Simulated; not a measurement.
# V_Al in Al2O3 (R-3c): charge-transition levels and formation energies, part 3 of 3

Charge states of V_Al in Al2O3 (R-3c), set against the band edges. Model: a cell of 80 host atoms with 1 Al taken out.

Place-levels on PBEsol runs: charge-transition levels and formation energies with image-charge correction and potential alignment at the atomic sites; PAW set soft_1.

So far. Step 3 (Levels against the band edges, PBEsol): Under PBEsol the gap is 6.04 eV, (+1/0) 0.00 (with band filling), (0/−1) 0.57, (−1/−2) 1.16, (−2/−3) 1.80 eV.

## Step 4: place-levels, r2SCAN

Level of this step: place-levels on r2SCAN runs: charge-transition levels and formation energies with image-charge correction and potential alignment at the atomic sites; PAW set soft_1.

r2SCAN on the same structure is run to see how far the result rests on the functional, though not on the errors that semilocal functionals share; the sampling changes too, to one point at (¼, ¼, ¼), so differences hold both changes.

Input file qm3.r2scan/input.yaml:

```yaml
crystal:
  checkpoint: "../qm3.relax.run"
  host: checkpoint
total_charge: -3
basis:
  ecutwfc: 500
  xc_grid: 2
hamiltonian:
  xc: r2scan
  pseudopotentials: { kind: paw, paw: { folder: soft_1 } }
kpoints:
  mp_grid: { grid: [1, 1, 1], shift: [0.25, 0.25, 0.25] }
scf:
  occupations: { method: fermi_dirac, width: 0.01 }
  max_iter: 100
output:
  forces: true
  eigenvalues: true
  charged_corrections:
    epsilon: [3.29, 3.29, 3.26]
    static_epsilon: [9.66, 9.66, 11.75]
    defect_position: [0.426023, 0.426023, 0.426023]
checkpoint:
  write: "../qm3.r2scan.run"
  compress: false
  write_wavefunctions: false
  write_every: 100000
```

It took 31 s on 4 threads of Intel Xeon Platinum 8259CL at 2.50GHz (Skylake/Cascade Lake), shared host; peak memory 1.8 GiB; 1.9 min of CPU time.

Input file levels.r2scan.yaml:

```yaml
host:
  run: host.r2scan.run
  levels_from: { run: edges.r2scan.run }
states: [qm3.r2scan.run, qm2_M1.r2scan.run, qm1.r2scan.run, qm1_M2.r2scan.run, q0_M1.r2scan.run, q0_M3.r2scan.run, qp1.r2scan.run, qp1_M2.r2scan.run]
geometry_from:
  qm3.r2scan.run: qm3.relax.run
  qm2_M1.r2scan.run: qm2_M1.relax.run
  qm1.r2scan.run: qm1.relax.run
  qm1_M2.r2scan.run: qm1_M2.relax.run
  q0_M1.r2scan.run: q0_M1.relax.run
  q0_M3.r2scan.run: q0_M3.relax.run
  qp1.r2scan.run: qp1.relax_smeared.run
  qp1_M2.r2scan.run: qp1_M2.relax.run
  host.r2scan.run: host.relax.run
chemical_potentials:
  Al:
    energy: -540.418346
    dataset: <sha256 of the dataset>
```

Run with:

```console
$ dft place-levels levels.r2scan.yaml -- --threads 4 --pin off --max-ram 7536MiB
```

Numbers of over 12 decimals in the logs are rounded to 6 here.

Output:

```text
(+1/0) 0.188 eV above the valence edge, 6.843 eV under the conduction edge
(0/-1) 0.728 eV above the valence edge, 6.303 eV under the conduction edge
(-1/-2) 1.421 eV above the valence edge, 5.609 eV under the conduction edge
(-2/-3) 1.911 eV above the valence edge, 5.119 eV under the conduction edge
formation energy of charge +1: +12.817 eV with the Fermi level at the valence edge
formation energy of charge 0: +13.005 eV with the Fermi level at the valence edge
formation energy of charge -1: +13.732 eV with the Fermi level at the valence edge
formation energy of charge -2: +15.154 eV with the Fermi level at the valence edge
formation energy of charge -3: +17.065 eV with the Fermi level at the valence edge
  edges by r2scan of host.levels_from (edges.r2scan.run), its mesh sampled to repeats of 33.41 Å (the valence edge +0.057 eV and the conduction edge -0.290 eV from those of the host's own run), gap 7.031 eV; the host is sampled to repeats of 9.55 Å
[... the lines on each state left out ...]
```

Wall time 1 s (4 threads).

Under r2SCAN the gap is 7.03 eV, (+1/0) 0.19, (0/−1) 0.73, (−1/−2) 1.42, (−2/−3) 1.91 eV; the stage before (PBEsol, at other k-points) gave a gap of 6.04 eV and levels within 0.26 eV of these.

## Step 5: What a wrong or other choice does

The levels are placed again with one choice changed, to see how much they rest on it.

levels.try1.yaml is levels.point.yaml with these lines changed:

```diff
-epsilon: [3.29, 3.29, 3.26]
-static_epsilon: [9.66, 9.66, 11.75]
+epsilon: 4.36
+static_epsilon: 13.71
```

Run with:

```console
$ dft place-levels levels.try1.yaml -- --threads 4 --pin off --max-ram 7536MiB
```

Output:

```text
(+1/0) 0.005 eV above the valence edge, 6.033 eV under the conduction edge
(0/-1) 0.529 eV above the valence edge, 5.509 eV under the conduction edge
(-1/-2) 1.046 eV above the valence edge, 4.992 eV under the conduction edge
(-2/-3) 1.603 eV above the valence edge, 4.436 eV under the conduction edge
formation energy of charge +1: +12.379 eV with the Fermi level at the valence edge
formation energy of charge 0: +12.385 eV with the Fermi level at the valence edge
formation energy of charge -1: +12.913 eV with the Fermi level at the valence edge
formation energy of charge -2: +13.960 eV with the Fermi level at the valence edge
formation energy of charge -3: +15.563 eV with the Fermi level at the valence edge
vertical -3 to 0: no energy, since no alignment is typed
vertical -1 to 0: no energy, since no alignment is typed
vertical -1 to 0: no energy, since no alignment is typed
vertical +1 to 0: no energy, since no alignment is typed
vertical +1 to 0: no energy, since no alignment is typed
  edges by pbesol, gap 6.038 eV; the host is sampled to repeats of 19.09 Å
[... the lines on each state left out ...]
```

Wall time 1.6 s (4 threads of Intel Xeon Platinum 8259CL at 2.50GHz (Skylake/Cascade Lake), shared host).

The change: single dielectric constants in place of the tensors, a third over their means.

Levels in eV above the valence top; the changed ones are not the defect's:

|  | gap (eV) | (+1/0) | (0/−1) | (−1/−2) | (−2/−3) |
| --- | --- | --- | --- | --- | --- |
| changed | 6.04 | 0.01 | 0.53 | 1.05 | 1.60 |
| as set up | 6.04 | 0.00 | 0.57 | 1.16 | 1.80 |

The largest shift is 0.19 eV, band-filling terms included.

## Step 6: Cost and result

Levels between neighbouring charges, in eV above each run's own valence top:

|  | gap (eV) | (+1/0) | (0/−1) | (−1/−2) | (−2/−3) | CPU time a state at this stage (restarts are quicker than cold starts) |
| --- | --- | --- | --- | --- | --- | --- |
| PBEsol, 2×2×2 shifted mesh | 6.04 | 0.00 | 0.57 | 1.16 | 1.80 | 7.6 min |
| r2SCAN on PBEsol structures, (¼, ¼, ¼) | 7.03 | 0.19 | 0.73 | 1.42 | 1.91 | 6.1 min |

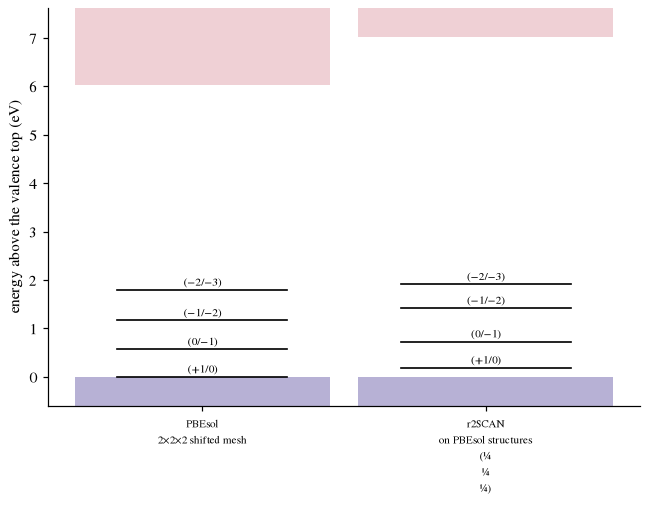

Levels between stable charges at each rung, each against its own band edges (shaded).

## Step 7: Outcome

```json
{"gap of the host": "6.04 eV (PBEsol)", "level (plus 1/0)": "0.00 eV above the valence top (-0.03 eV above the valence top without the band-filling term)", "level (0/minus 1)": "0.57 eV above the valence top", "level (minus 1/minus 2)": "1.16 eV above the valence top", "level (minus 2/minus 3)": "1.80 eV above the valence top", "lowest of the charges placed, just above the valence top (0.02 eV)": "0", "lowest of the charges placed, just below the conduction bottom (0.02 eV)": "−3", "lowest formation energy at mid-gap of the charges run, Al-rich": "6.85 eV", "lowest formation energy at mid-gap of the charges run, O-rich": "-0.88 eV"}
```

In words: Of the charges placed (−3, −2, −1, 0 and +1), the lowest changes at 0.57 eV (0/−1), 1.16 eV (−1/−2) and 1.80 eV (−2/−3) above the valence top, in a gap of 6.04 eV. Charges below −3 were not placed, so these runs say nothing of levels that involve them. States placed: +1 at 2 μB and 0 μB; 0 at 3 μB and 1 μB; −1 at 2 μB and 0 μB; −2 at 1 μB; −3 at 0 μB. Other spin states or structures, where not listed, weren't placed. The program finds carriers beyond a band edge of the host and adds a band-filling term at charge +1 (-0.03 eV); steps to such a charge show no bound level, and a defect level inside a band would be read the same way. Corrections reach 2.9 eV, so the cell is small for these charges and their levels are rough. What this leaves open: PBEsol makes the gap too small and tends to spread out bound carriers; where a gas molecule sets a chemical potential or the host's formation energy, its binding is uncorrected; force components of up to 0.21 eV/Å remain in a run at the final settings.

Comparison with the measured values:

| quantity | measured | PBEsol | r2SCAN |
| --- | --- | --- | --- |
| band gap (least gap of the host; the measured gap is an optical one, which needn't be the least gap) (eV) | 8.7 | 6.04 (-2.66 eV) | 7.03 (-1.67 eV) |

Measured values from pmc:5906618 (2018).

How well it matches: For the band gap, of the levels listed nearest comes r2SCAN (-1.67 eV, a clear miss) and farthest PBEsol (-2.66 eV, a clear miss). Local and semilocal functionals usually give gaps below the measured ones. An optical gap can lie under the band gap by the exciton's binding. Zero-point and thermal motion shift the measured gap.

[Logs are printed without paths, hosts, clocks, repeated set-up lines and the standing remarks that a program may print on its own settings, such as how far it seeks lower states.]

[Hosts, paths, dates, database ids (printed as entryN), source tags and the programs' standing remarks are cut or masked in the printed files.]

[Where a table of states has a column of steps, it counts the stored structures, which are thinned; the runs took as many ionic steps or more.]

[A defect's name tells the site on which it was built; relaxed atoms can leave that site.]

[For some hosts the program warned that the k-mesh of the response run may be too coarse for force constants and the static dielectric constant; such warnings are not shown here.]
